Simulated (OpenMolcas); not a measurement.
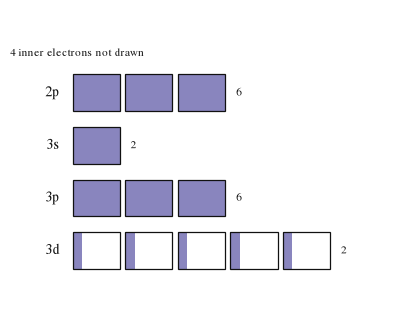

Fig. 1: The outer shells of the leading configuration of the lowest level: a box for each of the 2l + 1 orbitals, shaded by the share of the shell that is filled, with the electron count at the right.

**Multiconfigurational calculation for V³⁺**

V³⁺, among 6 point charges of −0.65 e at 2.1 Å, tetragonal octahedron (D4h), axial distortion 0.93, whose field is part of the energies. Computed at this level: state-averaged SS-CASPT2, IPEA shift 0.25, imaginary shift 0.1 hartree, closed shells 3s 3p correlated, active space 2 electrons in the shell 3d, basis ANO-RCC-VDZP, DKH2 scalar Hamiltonian, spin-orbit coupling by RASSI with atomic mean-field integrals (OpenMolcas).

### Log (extracts)
```
--- CASPT2 ---
Orbital specifications:
      -----------------------

      Symmetry species                           1   2
                                                ag  au
      Frozen orbitals                            2   3
      Inactive orbitals                          1   3
      Active orbitals                            5   0
      Secondary orbitals                         7  13
      Deleted orbitals                           0   0
      Number of basis functions                 15  19
Type of calculation                        SS-CASPT2
      Fock operator                              state-specific
      IPEA shift                                 0.25
      Real shift                                 0.00
      Imaginary shift                            0.10
      The input orbitals will be transformed to quasi-canonical
Reference energy:        -949.4067721105
      E2 (Non-variational):      -0.2088973485
      Shift correction:          -0.0000786003
      E2 (Variational):          -0.2089759488
      Total energy:            -949.6157480593
      Residual norm:              0.0000002808
      Reference weight:           0.96281
      Contributions to the CASPT2 correlation energy
      Active & Virtual Only:         -0.0034100515
      One Inactive Excited:          -0.0709121029
      Two Inactive Excited:          -0.1345751941
Reference energy:        -949.4067721105
      E2 (Non-variational):      -0.2088973420
      Shift correction:          -0.0000786003
      E2 (Variational):          -0.2089759423
      Total energy:            -949.6157480528
      Residual norm:              0.0000002808
      Reference weight:           0.96281
      Contributions to the CASPT2 correlation energy
      Active & Virtual Only:         -0.0034100511
      One Inactive Excited:          -0.0709120968
      Two Inactive Excited:          -0.1345751941
::    CASPT2 Root  1     Total energy:   -949.61574806
::    CASPT2 Root  2     Total energy:   -949.61574805
::    CASPT2 Root  3     Total energy:   -949.61495879
::    CASPT2 Root  4     Total energy:   -949.61041920
::    CASPT2 Root  5     Total energy:   -949.61041920
::    CASPT2 Root  6     Total energy:   -949.60587975
::    CASPT2 Root  7     Total energy:   -949.59868079
::    CASPT2 Root  8     Total energy:   -949.55066291
::    CASPT2 Root  9     Total energy:   -949.54591320
::    CASPT2 Root 10     Total energy:   -949.54591318
--- CASPT2 ---
Orbital specifications:
      -----------------------

      Symmetry species                           1   2
                                                ag  au
      Frozen orbitals                            2   3
      Inactive orbitals                          1   3
      Active orbitals                            5   0
      Secondary orbitals                         7  13
      Deleted orbitals                           0   0
      Number of basis functions                 15  19
Type of calculation                        SS-CASPT2
      Fock operator                              state-specific
      IPEA shift                                 0.25
      Real shift                                 0.00
      Imaginary shift                            0.10
      The input orbitals will be transformed to quasi-canonical
Reference energy:        -949.3425556456
      E2 (Non-variational):      -0.2216662692
      Shift correction:          -0.0001014873
      E2 (Variational):          -0.2217677565
      Total energy:            -949.5643234021
      Residual norm:              0.0000005110
      Reference weight:           0.95859
      Contributions to the CASPT2 correlation energy
      Active & Virtual Only:         -0.0083890346
      One Inactive Excited:          -0.0711454639
      Two Inactive Excited:          -0.1421317708
Reference energy:        -949.3425556456
      E2 (Non-variational):      -0.2216662864
      Shift correction:          -0.0001014874
      E2 (Variational):          -0.2217677737
      Total energy:            -949.5643234194
      Residual norm:              0.0000005110
      Reference weight:           0.95859
      Contributions to the CASPT2 correlation energy
      Active & Virtual Only:         -0.0083890361
      One Inactive Excited:          -0.0711454795
      Two Inactive Excited:          -0.1421317708
::    CASPT2 Root  1     Total energy:   -949.56432340
::    CASPT2 Root  2     Total energy:   -949.56432342
::    CASPT2 Root  3     Total energy:   -949.56240850
::    CASPT2 Root  4     Total energy:   -949.56087954
::    CASPT2 Root  5     Total energy:   -949.55890901
::    CASPT2 Root  6     Total energy:   -949.52807728
::    CASPT2 Root  7     Total energy:   -949.52807729
::    CASPT2 Root  8     Total energy:   -949.52252928
::    CASPT2 Root  9     Total energy:   -949.52169010
::    CASPT2 Root 10     Total energy:   -949.52535022
::    CASPT2 Root 11     Total energy:   -949.52045993
::    CASPT2 Root 12     Total energy:   -949.51742200
::    CASPT2 Root 13     Total energy:   -949.51742201
::    CASPT2 Root 14     Total energy:   -949.51409866
::    CASPT2 Root 15     Total energy:   -949.40753997
```

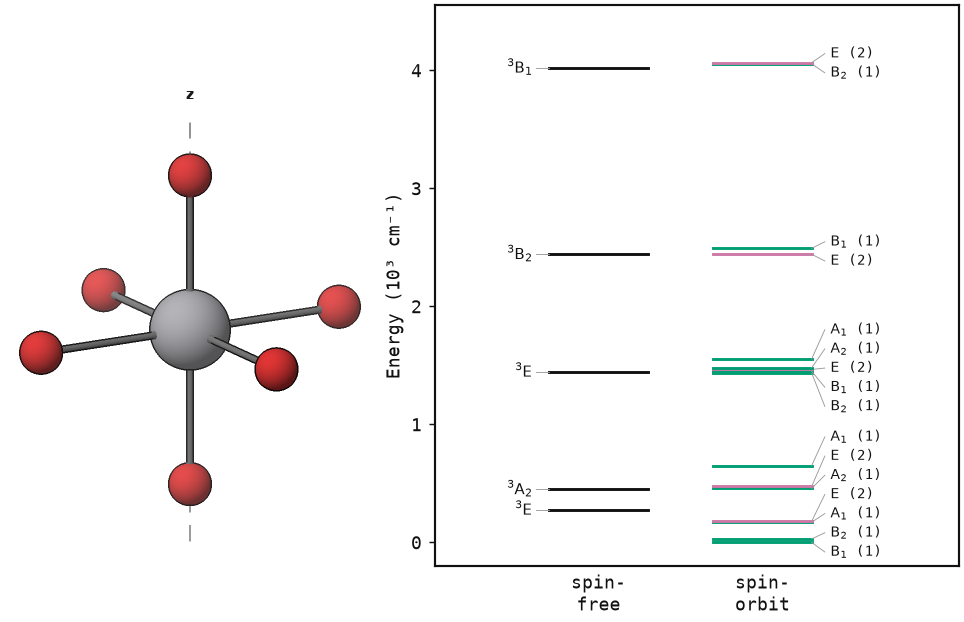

Fig. 2: V³⁺ (3d²) among 6 point charges of −0.65 e at 2.1 Å, arranged as: tetragonal octahedron (D4h), axial distortion 0.93, with its levels. Labels give the representation in O, Td, D4 or D3 as the site allows (double group for half-integer spin) where it could be assigned and, in brackets, the degeneracy; spin-free states, where drawn, share the zero of the spin-orbit levels. The ground level is B₁, non-degenerate, 100 % from states of spin multiplicity 3. The next level lies at 29 cm⁻¹ (B₂). The lowest spin-free state is ³E, from the free-ion F term; of the same spin there follow at 173 cm⁻¹ (³A₂), 1,170 cm⁻¹ (³E) and 2,170 cm⁻¹ (³B₂) above it.

### Input file
```
&GATEWAY
Coord
1

V 0.0 0.0 0.0
Basis=ANO-RCC-VDZP
Group=XYZ
NoMove
AngMom=0.0 0.0 0.0
AMFI
XField
3 Angstrom 0
2.100000 0.000000 0.000000 -0.650000
0.000000 2.100000 0.000000 -0.650000
0.000000 0.000000 1.953000 -0.650000
&SEWARD
&RASSCF
FileOrb=start.orb
Symmetry=1
Spin=3
nActEl=2 0 0
Inactive=3 6
Ras2=5 0
CIRoot=10 10 1
SDav=10
CIMx=300
Iter=120 100
PrWF=0.3
OrbListing=Nothing
MaxOrb=0
>>> COPY $Project.JobIph JOB001
&RASSCF
FileOrb=start.orb
Symmetry=1
Spin=1
nActEl=2 0 0
Inactive=3 6
Ras2=5 0
CIRoot=15 15 1
SDav=15
CIMx=300
Iter=120 100
PrWF=0.3
OrbListing=Nothing
MaxOrb=0
>>> COPY $Project.JobIph JOB002
&RASSI
NrOfJobIphs=2 10 15
1 2 3 4 5 6 7 8 9 10
1 2 3 4 5 6 7 8 9 10 11 12 13 14 15
IphNames
JOB001
JOB002
EJob
SpinOrbit
DIPRint=1.0
SOCoupling=1000.0
Subsets=2
Property=9
'ANGMOM' 1 'ANGMOM' 2 'ANGMOM' 3 'MLTPL  1' 1 'MLTPL  1' 2 'MLTPL  1' 3
'AMFI' 1 'AMFI' 2 'AMFI' 3
SOProperty=3
'ANGMOM' 1 'ANGMOM' 2 'ANGMOM' 3
>>> COPY JOB001 $Project.JobIph
&CASPT2
Multistate=10 1 2 3 4 5 6 7 8 9 10
NoMult
Frozen=2 3
IPEA=0.25
Imaginary=0.1
MaxIter=60
WThr=0.0 0.3 0.05
PrWF=0.5
NoMix
>>> COPY JOB002 $Project.JobIph
&CASPT2
Multistate=15 1 2 3 4 5 6 7 8 9 10 11 12 13 14 15
NoMult
Frozen=2 3
IPEA=0.25
Imaginary=0.1
MaxIter=60
WThr=0.0 0.3 0.05
PrWF=0.5
NoMix
```

The file start.orb holds starting orbitals from an earlier step. A driver script formed the levels outside the program, from RASSI's spin-orbit matrix and the CASPT2 energies (for multi-state variants, the effective Hamiltonian), averaged over the components of each term or state. The log and the time are those of the CASPT2 step.

Run as:
```bash
OMP_NUM_THREADS=1 MOLCAS_MEM=1689 MOLCAS_PROJECT=a pymolcas a.inp > a.log  # once for each step of the input, in one work folder
```

### Summary

```
                                 quantity                                                                 value
                                  outcome                                                             converged
      energy of the lowest spin-free term                                                    −949.61575 hartree
    energy of the lowest spin-orbit level                                                    −949.61701 hartree
                CASPT2 correlation energy                                                       −0.2090 hartree
largest spread among components of a term                                                              0.0 cm⁻¹
                  lowest reference weight                                                                 0.951
                                 hardware  1 thread of Arm Neoverse V1, 24 GiB of memory available, shared host
                                wall time                                                                 1.7 s
```

### Remarks

Caveats: point charges lack covalency, field too small at true ligand charges.
